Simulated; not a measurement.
# Single-point calculation, with input and output: NbN

System: NbN (I4/mmm, 2 atoms in the cell).
Method: DFT PBE, scalar-relativistic, plane waves, PAW, PAW set soft_1, no spin polarisation.

The structure derives from an entry of the Crystallography Open Database.

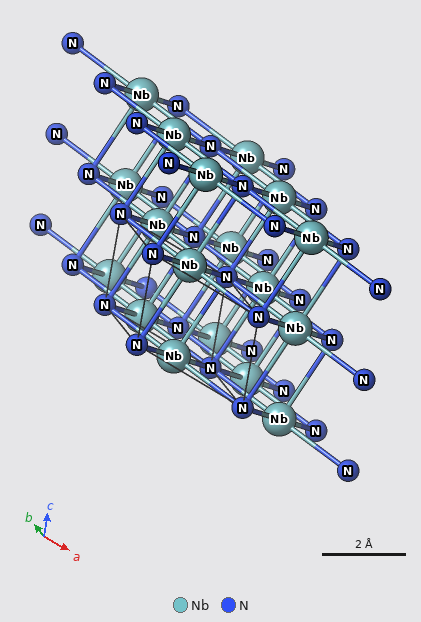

*The structure as given in the input (ball-and-stick view of the reduced cell, repeated 2 × 3 × 2, seen slightly off an axis).*

### Results in brief

- outcome: converged
- space group (tolerance 0.01 Å): I4/mmm (139)
- electrons treated: 18
- free energy: −4937.9990 eV
- Fermi energy: 17.721 eV
- gap on the k-point mesh: none (metallic)
- pressure: −26.68 GPa
- largest force (length of the vector): under 0.001 eV/Å
- hardware: 1 thread of Arm Neoverse N1, 98 GiB of memory available, shared host
- wall time: 42 s
- peak memory: 0.54 GiB

### Notes

The cell is under a tension of 27 GPa at this level, so it is not at its equilibrium volume.

### Input
```yaml
crystal:
  lattice:
    - [0.0, 2.2754615984, 2.3371266077]
    - [2.2754615984, 0.0, 2.3371266077]
    - [2.2754615984, 2.2754615984, 0.0]
  atoms:
    - { symbol: Nb, position: [0.5, 0.5, 0.5] }
    - { symbol: "N", position: [0.0, 0.0, 0.0] }
basis:
  ecutwfc: 520.0
kpoints:
  mp_grid: { grid: [20, 20, 20] }
hamiltonian:
  xc: pbe
  pseudopotentials: { kind: paw, paw: { folder: soft_1 } }
scf:
  occupations: { method: gaussian, width: 0.15 }
output:
  forces: true
  stress: true
  eigenvalues: true
  write_density: true
  write_potential: true
  elf: true
  volumetric_format: npy
```

Launched with:
```bash
dft run input.yaml --threads 1 --pin off --max-ram 2048MiB --backend cpu --events-out ev --progress --plain --runs-dir out
```

### Log
```
Engine: dft, aarch64-unknown-linux-gnu
Pseudopotentials: kind: paw
Pseudopotential: Nb, paw, valence charge 13, recommended cutoff 420 eV (normal), [file]
Pseudopotential: N, paw, valence charge 5, recommended cutoff 420 eV (normal), [file]
Functional definition: PBE
  parameter kappa = 0.804
  parameter beta = 0.06672455060314922
  exchange = pbe_x(kappa = kappa, mu = beta*pi^2/3)
  correlation = pbe_c(beta = beta)
Crystal: 2 atoms, lattice volume = 24.202 Å³
Basis set: ecut = 520 eV, 625 PW (Γ), exchange–correlation on 50×50×48 points (8 copies of the dense FFT grid, shifted against one another)
Bands: 13, of which v1, the nominal top of the filled ones, is band 9 counted from 1 (8 counted from 0)
Symmetry: 16 space group operations
Space group: I4/mmm (ITA 139), of the structure as read, at distance tolerance 2.9e-5 Å
k-points: 641 of 8000
Non-local potential: Nb, projectors of the file, l = 0: 3, l = 1: 2, l = 2: 2, l = 3: 1
Non-local potential: N, projectors of the file, l = 0: 2, l = 1: 2, l = 2: 1
PAW form: soft (Blöchl's): semilocal exchange-correlation on the pseudo side does not see the compensation charge
PAW one-centre angular grid: Nb, 590 points (default); XC on 64 Gauss nodes
PAW one-centre angular grid: N, 110 points (default); XC on 64 Gauss nodes
Initial density: superposition of atomic densities (chi_scale 0.1, normalization cell, long waves kept (reshape's long-wave potential 0.00 eV rms))
Initial wavefunctions: pseudopotential atomic-orbital guess
Functional: x = pbe(κ = 0.804, μ = 0.2195149727645171), c = pbe(β = 0.06672455060314922)
SCF iter   1: F=—  HF=-4938.776542 eV  |F-HF|=—  |Δ(HF+E_count)|=         —  Δρ=9.56e-2  dr2=3.28e0  ethr=3.10e-3  ⟨swp⟩=5.0  Hψ=92369  notcnv=0  defer=23
automatic band count: the SCF goes on with 17 bands, as 13 were too few: the levels above may hold too much charge
preconditioner: auto → none  [metal: Δε(μ)=0.002 eV  Ē_g=14.259 eV  σ=0.150 eV  W_gap=0.01  n_scr=8 (ndim 8)  ℏωp=23.9 eV  f_vac=0.000  D(μ)=0.93/eV (n_scr^D=8)  sad-step TF]
SCF iter   2: F=—  HF=-4938.438751 eV  |F-HF|=—  |Δ(HF+E_count)|=   3.38e-1  Δρ=7.21e-2  dr2=1.89e0  ethr=3.10e-3  ⟨swp⟩=2.0  Hψ=19120  notcnv=0  defer=1330
SCF iter   3: F=—  HF=-4938.013536 eV  |F-HF|=—  |Δ(HF+E_count)|=   4.25e-1  Δρ=1.39e-2  dr2=7.04e-2  ethr=3.10e-3  ⟨swp⟩=2.4  Hψ=15491  notcnv=0  defer=1330
SCF iter   4: F=—  HF=-4937.998902 eV  |F-HF|=—  |Δ(HF+E_count)|=   1.46e-2  Δρ=9.85e-4  dr2=9.71e-5  ethr=3.91e-4  ⟨swp⟩=1.5  Hψ=15672  notcnv=0  defer=1733
SCF iter   5: F=—  HF=-4937.999007 eV  |F-HF|=—  |Δ(HF+E_count)|=   1.05e-4  Δρ=2.55e-4  dr2=1.55e-5  ethr=5.39e-7  ⟨swp⟩=2.1  Hψ=14895  notcnv=0  defer=1733
SCF iter   6: F=—  HF=-4937.999007 eV  |F-HF|=—  |Δ(HF+E_count)|=   1.45e-7  Δρ=3.81e-5  dr2=1.36e-7  ethr=8.63e-8  ⟨swp⟩=2.5  Hψ=14001  notcnv=0  defer=1733
SCF iter   7: F=-4937.999007 eV  HF=-4937.999007 eV  |F-HF|=1.76e-9  |Δ(HF+E_count)|=   1.31e-7  Δρ=5.41e-6  dr2=5.26e-9  ethr=5.56e-10  ⟨swp⟩=11.9  Hψ=68868  notcnv=0
SCF 1 converged in 7 iterations: F = -4937.999007 eV  dr2 = 5.26e-9
  greatest PAW one-centre occupation: 0.998 electrons in one spin orbital (limit 2), on the Nb atom at site 0 (counted from 0), in its partial waves of l = 0
SCF converged after 7 iterations
Free energy (F): -4937.999007 eV
Harris-Foulkes:  -4937.999007 eV  (|F-HF|=1.76e-9)
Internal energy: -4937.986373 eV  (E = F + TS)
E sigma→0 (E₀):  -4937.992690 eV
Entropy (-TS):   -0.012634 eV (-6.317 meV/atom)
Fermi energy:    17.721296 eV
--- Per-component energies (eV) ---
  E_band       = -56.172833
  E_kinetic    = 495.048835
  E_local      = -755.055823  (includes V_loc(G=0)·N_el)
  E_nonlocal   = 128.354401
  E_hartree    = 242.742470
  E_xc         = -223.678692
  E_vxc        = -274.090877  (∫ρ·V_xc dr)
  E_paw        = -3208.854572  (= ΣΔE_a)
  E_vpaw       = -135.914647  (= ΣTr[D̂ρ^β])
  E_aug_tail   = -0.000007  (compensation charges beyond the density's cutoff)
  E_ewald      = -1616.542985
  E_smearing   = -0.012634  (= −TS)
  E_closure    = 0.000000  (closes the sum)
  Σ components = -4937.999007   (vs F -4937.999007, Δ=0.00e0)
--- Forces (eV/Å), atoms counted from 1 ---
  atom   1  Nb     0.00000000    -0.00000000    -0.00000000
  atom   2  N     -0.00000000     0.00000000     0.00000000
  max |Σ_I F_I| component: 4.34e-29 eV/Å
--- Stress (GPa, compression-positive) ---
      -24.584167       0.000000      -0.000000
        0.000000     -24.584167      -0.000000
       -0.000000      -0.000000     -30.867913
  P = ⅓ Tr σ = -26.6787 GPa (-266.787 kbar)
--- Band table (eV; the first three rows and the last of 641) ---
  k-point 0: bands = ["-38.7360", "-14.5041", "-14.4937", "-14.4937", "0.9951", "14.7515", "14.8159", "14.8159", "15.8857", "16.1404", "16.1404", "17.4057", "17.7265", "19.9519", "27.1961", "38.0916", "38.0916"]
  k-point 1: bands = ["-38.7342", "-14.5154", "-14.5011", "-14.4949", "1.0370", "14.4877", "14.5688", "14.6101", "16.0098", "16.2162", "16.2628", "17.6293", "17.9560", "20.1098", "27.3308", "37.5883", "37.8580"]
  k-point 2: bands = ["-38.7289", "-14.5624", "-14.5078", "-14.4984", "1.1595", "13.8624", "14.0974", "14.1512", "16.2424", "16.3950", "16.4931", "18.1879", "18.5304", "20.5362", "27.7077", "36.4930", "37.1796"]
  k-point 640: bands = ["-38.6438", "-15.0381", "-14.6886", "-14.6886", "1.7417", "12.1396", "13.5180", "14.1321", "14.1321", "19.0068", "19.9458", "19.9458", "20.5902", "25.7906", "26.3615", "32.6718", "32.6718"]
```

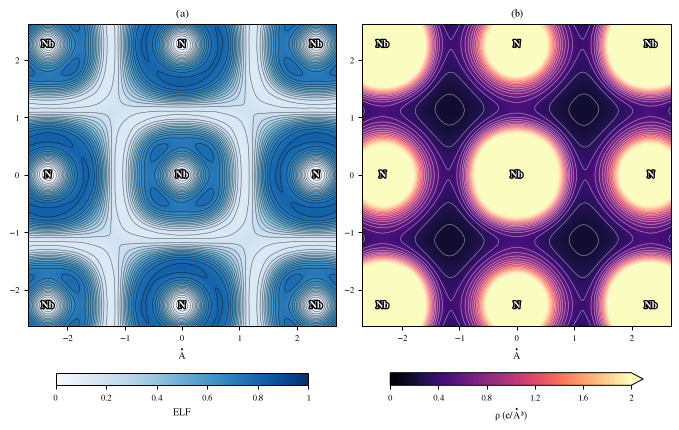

*(a) electron localisation function; (b) valence electron density on the (11̄0) plane of the conventional cell.*

Nb–N (2.28 Å): the density is about 0.47 e/Å³ at the midpoint; the ELF is about 0.15 at the midpoint (a polar contact without a shared pair, in a metal). Nb–N (2.34 Å): the density is about 0.41 e/Å³ at the midpoint; the ELF is about 0.15 at the midpoint; no shared pair; the contact is polar. Away from the nuclei the density in this plane falls to 0.18 e/Å³ at its lowest. The strong features right at Nb lie inside the PAW spheres (semicore, d or f shells) and say nothing about bonding. The fields are those of the smooth PAW valence density.

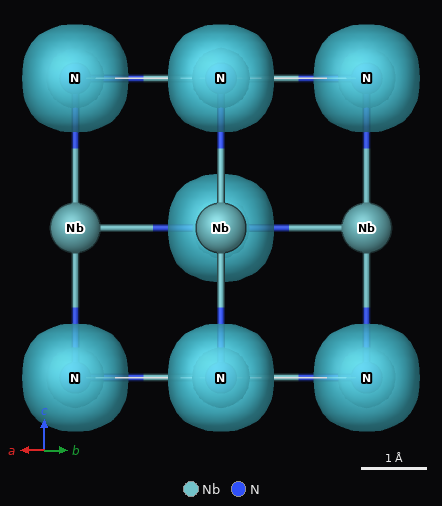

*Isosurface of the electron localisation function at 0.7 (cyan), seen along [110]. Only the valence region is drawn (cores and ρ < 0.01 e/Å³ removed). Sticks mark near contacts. The outline is the cell set on symmetry axes.*

Along the contacts the grid gives the following. Nb–N (2.28 Å): the ELF is about 0.15 at the midpoint (a polar contact without a shared pair, in a metal). Nb–N (2.34 Å): the ELF is about 0.15 at the midpoint; no shared pair; the contact is polar.

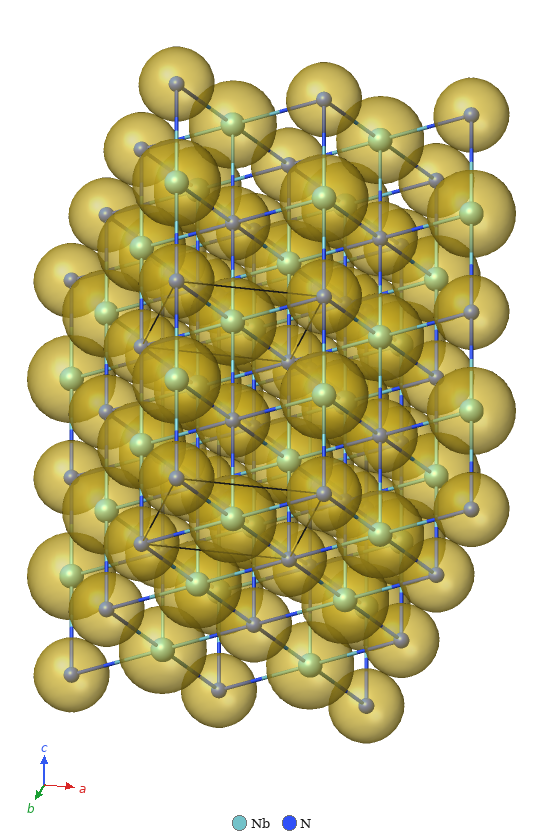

*Isosurface of the valence electron density at 0.8 e/Å³ (yellow), seen at an oblique angle. Sticks mark near contacts. The outline is the cell set on symmetry axes.*

At this value the density breaks into separate islands; it holds about 65 % of the electrons treated as valence (semicore included). It is pinched off along the Nb–N (2.28 Å) and Nb–N (2.34 Å) contacts. On the grid the lowest density along these lines, outside the cores, is 0.46 e/Å³ (Nb–N, 2.28 Å) and 0.4 e/Å³ (Nb–N, 2.34 Å).
